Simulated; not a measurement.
## STM study: Al2W(001) (P6_422 bulk, 4 atomic planes (those closer than 0.6 Å count as one), 7 Å, Al2W-terminated)

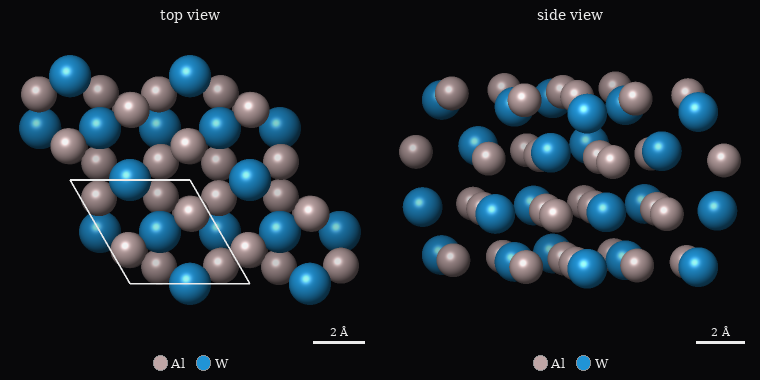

The relaxed structure from above and from the side.

Theory: DFT PBE, scalar-relativistic, plane waves, PAW. Cutoff 420 eV, 15 × 15 k-points, Gaussian smearing 0.1 eV, dipole correction. The slab is a cut without reconstruction beyond its cell, at the source's lattice constants, with its lower half held fixed and the rest relaxed. No spin polarisation. Spin–orbit coupling is left out; with W it can shift levels and gaps. The run warns that the functional's potential is rough in the thin density of the vacuum, where the tip is; weak contrasts and barriers may feel it.

Tersoff–Hamann simulation (s-wave tip); biases are sample biases. Bias windows are sharp sums over the levels of the k mesh.

The calculation's input:

```yaml
crystal:
  lattice:
    - [4.74220187, 0.0, 0.0]
    - [-2.37110094, 4.10686729, 0.0]
    - [0.0, 0.0, 23.6056998624]
  atoms:
    - { symbol: Al, position: [0.8382, 0.6764, 0.3600825245] }
    - { symbol: Al, position: [0.1618, 0.3236, 0.3600825245] }
    - { symbol: W, position: [0.5, 0.0, 0.3600825245] }
    - { symbol: Al, position: [0.3236, 0.1618, 0.453360838] }
    - { symbol: Al, position: [0.6764, 0.8382, 0.453360838] }
    - { symbol: W, position: [0.0, 0.5, 0.453360838] }
    - { symbol: Al, position: [0.1532063159, 0.8250315355, 0.5476115543] }
    - { symbol: Al, position: [0.8467936841, 0.1749684645, 0.5476115543] }
    - { symbol: W, position: [0.5, 0.5, 0.5611779399] }
    - { symbol: Al, position: [0.8509183778, 0.6740116413, 0.6581437079] }
    - { symbol: Al, position: [0.1490816222, 0.3259883587, 0.6581437079] }
    - { symbol: W, position: [0.5, 0.0, 0.637251661] }
basis:
  ecutwfc: 420.0
  fft_grid_basis: typed
kpoints:
  mp_grid: { grid: [15, 15, 1] }
hamiltonian:
  xc: pbe
  pseudopotentials: { kind: paw }
scf:
  occupations: { method: gaussian, width: 0.1 }
output:
  forces: true
  eigenvalues: true
  band_densities:
    - { e_range: [-2.0, -1.0] }
    - { e_range: [-1.0, -0.5] }
    - { e_range: [-0.5, -0.25] }
    - { e_range: [-0.25, 0.0] }
    - { e_range: [0.0, 0.25] }
    - { e_range: [0.25, 0.5] }
    - { e_range: [0.5, 1.0] }
    - { e_range: [1.0, 1.5] }
  band_residual_tolerance: 1.0e-05
  write_potential: true
  elf: true
  write_density: true
  volumetric_format: npy
efield:
  axis: 3
  dipole_correction: true
  ramp_width: 0.04
checkpoint:
  read: start.run
  write: ck
  compress: false
  write_wavefunctions: false
  write_every: 100000
```

Run with:

```sh
dft run input.yaml --threads 1 --pin off --max-ram 2211MiB --backend cpu --events-out ev --progress --plain --runs-dir out
```

Cost without the relaxation before it: 14 min on 1 thread of Arm Neoverse N1 (shared host), peak memory 1.8 GiB.

## 1. One image

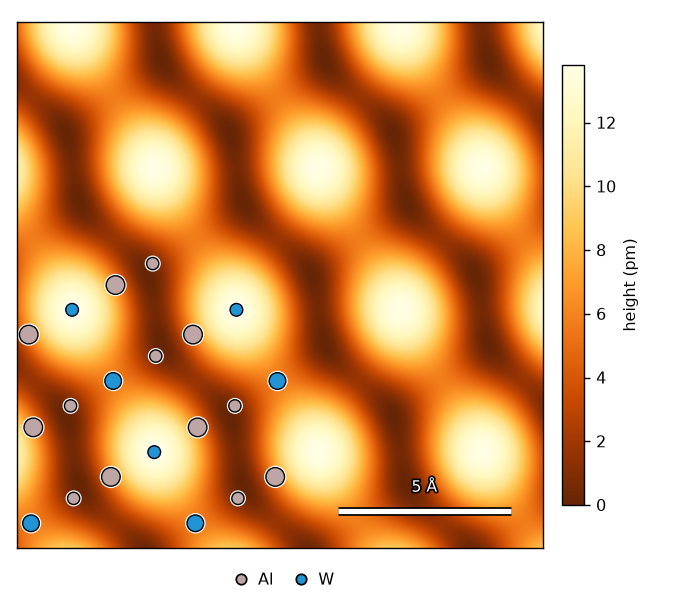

Constant-current image at a set point of 4.8 × 10⁻⁴ e/Å³ of this surface, sample bias −1.00 V. The atoms seen from above are drawn over one corner (deeper ones smaller).

What lies under the maxima and minima of this image?

Answer. The brightest spots lie over the sites above the W atoms 2.3 Å below the top plane; the darkest points are over points 1.0 Å to the side of the top Al atoms and the sites above the Al atoms 2.6 Å below the top plane. The corrugation is 14 pm at a mean tip height of 3.0 Å.

## 2. Approach curves

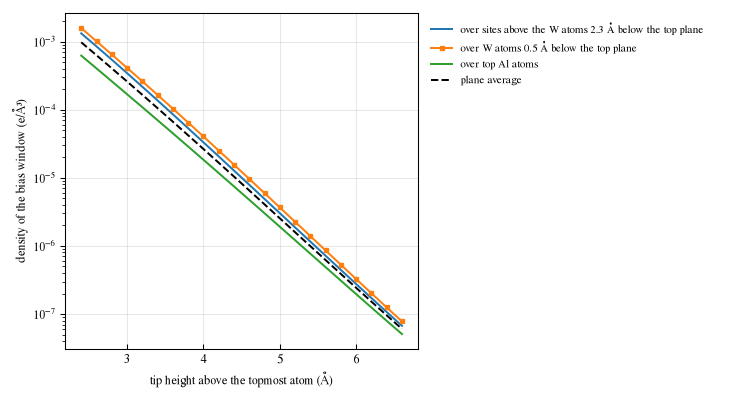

Approach curves over this surface at a sample bias of +0.50 V.

Estimate the decay constant and the apparent barrier, and compare with the vacuum level, which the run puts 4.45 eV above zero bias.

Answer. Near 4 Å the plane average falls as exp(−2.32 z/Å), a factor of 10 per ångström, which gives an apparent barrier of 5.1 eV (0.952 eV Å² times the slope squared). The upper edge of the window lies 3.95 eV under the vacuum level. The apparent barrier is above 3.95 eV. At 4 Å the 0.25 eV of states nearest the upper edge carry 41 % of the density. The value exceeds even the 4.45 eV between the vacuum level and the deepest states of the window, so their depth alone doesn't explain it. States away from the zone centre decay faster, since their momentum along the surface adds to the barrier, and that may account for the rest.

## 3. States by depth

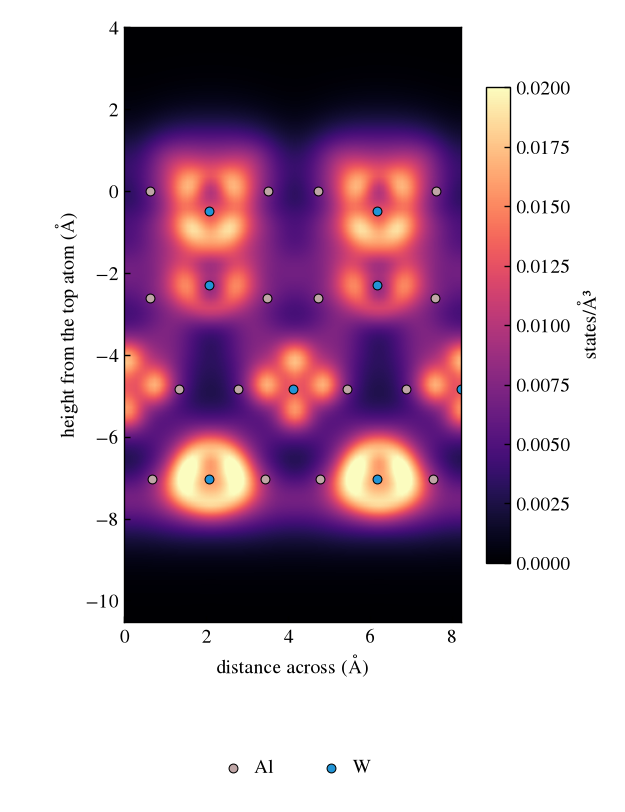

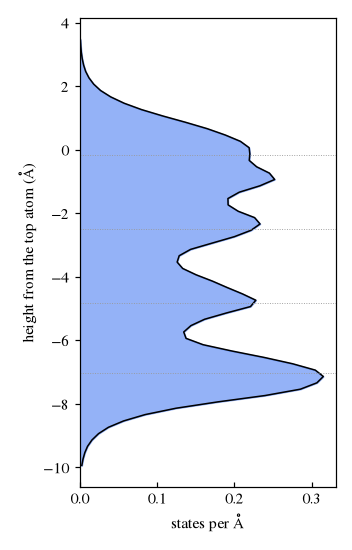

Density of all states between −0.25 and 0.00 eV (zero: the Fermi level) of this surface: side view, averaged along the second cell vector, and the full density summed over planes, the part near the nuclei included (dotted lines mark the atomic planes).

The first picture shows the smooth PAW orbitals' density alone, which lacks about 9 % of these states' charge, near the nuclei; the shares below count all of it.

Where in the slab do these states sit?

Answer. The window holds 2 states per cell. Shares by plane (space cut midway between planes), top to bottom: Al2W 28 %, Al2W 22 %, Al2W 20 %, Al2W 30 %; the outer planes' shares include the vacuum, and density in a gap between layers is shared out between the planes on either side.

## 4. Bias series

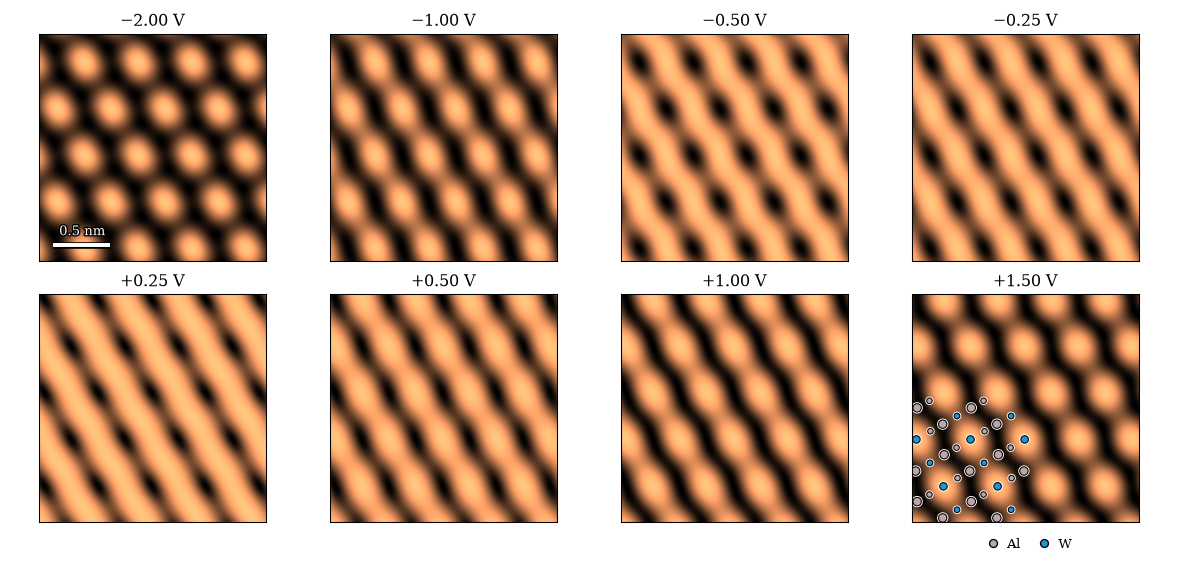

Constant-current images of this surface at 8 sample biases, each on its own colour scale; the last has the atoms seen from above drawn over one corner (deeper ones smaller).

How do the images change with bias?

Answer.
```tsv
bias	set point (e/Å³)	corrugation	brightest over
−2.00 V	6.6 × 10⁻⁵	6 pm	sites above the W atoms 2.3 Å below the top plane
−1.00 V	4.8 × 10⁻⁵	11 pm	sites above the W atoms 2.3 Å below the top plane
−0.50 V	2.4 × 10⁻⁵	24 pm	sites above the W atoms 2.3 Å below the top plane
−0.25 V	1.2 × 10⁻⁵	32 pm	sites above the W atoms 2.3 Å below the top plane
+0.25 V	1.6 × 10⁻⁵	57 pm	sites above the W atoms 2.3 Å below the top plane and W atoms 0.5 Å below the top plane
+0.50 V	2.6 × 10⁻⁵	49 pm	W atoms 0.5 Å below the top plane
+1.00 V	5.8 × 10⁻⁵	38 pm	W atoms 0.5 Å below the top plane
+1.50 V	9.1 × 10⁻⁵	39 pm	W atoms 0.5 Å below the top plane
```

The slab has states at the Fermi level, so this model gives a current down to small biases. Its work function (top face) is 4.45 eV.

The weakest contrasts here depend on the k mesh and on the tip.
